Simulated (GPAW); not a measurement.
# Energy loss in BeSe at growing momentum

BeSe in the cubic space group F4̄3m, with a = 5.070 Å. GPAW computed the loss function with PBE in the random-phase approximation, with local fields, on 12 × 12 × 12 k-points and with Lorentzian lines of 0.30 eV full width. Each curve belongs to one momentum that the fast electron hands over, and is widened by a Gaussian of 0.8 eV, much as a spectrometer would do.

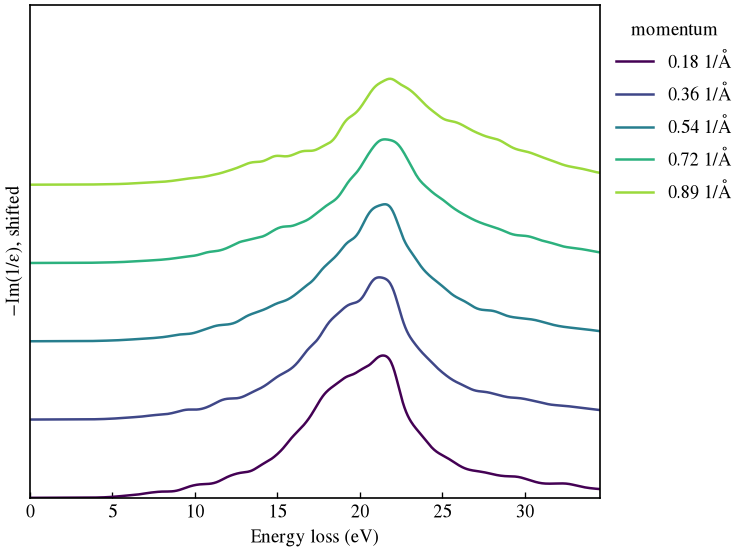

| momentum (1/Å) | highest point (eV) | its height |
| --- | --- | --- |
| 0.18 | 21.4 | 2.64 |
| 0.36 | 21.2 | 2.64 |
| 0.54 | 21.5 | 2.54 |
| 0.72 | 21.5 | 2.30 |
| 0.89 | 21.9 | 1.97 |

The highest point hardly moves, staying within 0.6 eV, while its height goes from 2.64 to 1.97. The momentum points along a body diagonal of the cube.

Small ripples in the curves can come from the mesh.

Wall times in the study that this comes from, which may hold more runs than are used here (GPAW, PBE, BeSe, 2 atoms, cutoff 500 eV), all on 1 thread of Arm Neoverse V1, shared host:

| run | k-mesh | local-field cutoff | wall time |
| --- | --- | --- | --- |
| SCF | 8×8×8 | – | 4.1 s |
| states at fixed density | 12×12×12 | – | 40 s |
| loss spectrum | 12×12×12 | 50 eV | 34 s |

Each time is that of one step. Some steps read the files of earlier runs, which need not all be listed here.
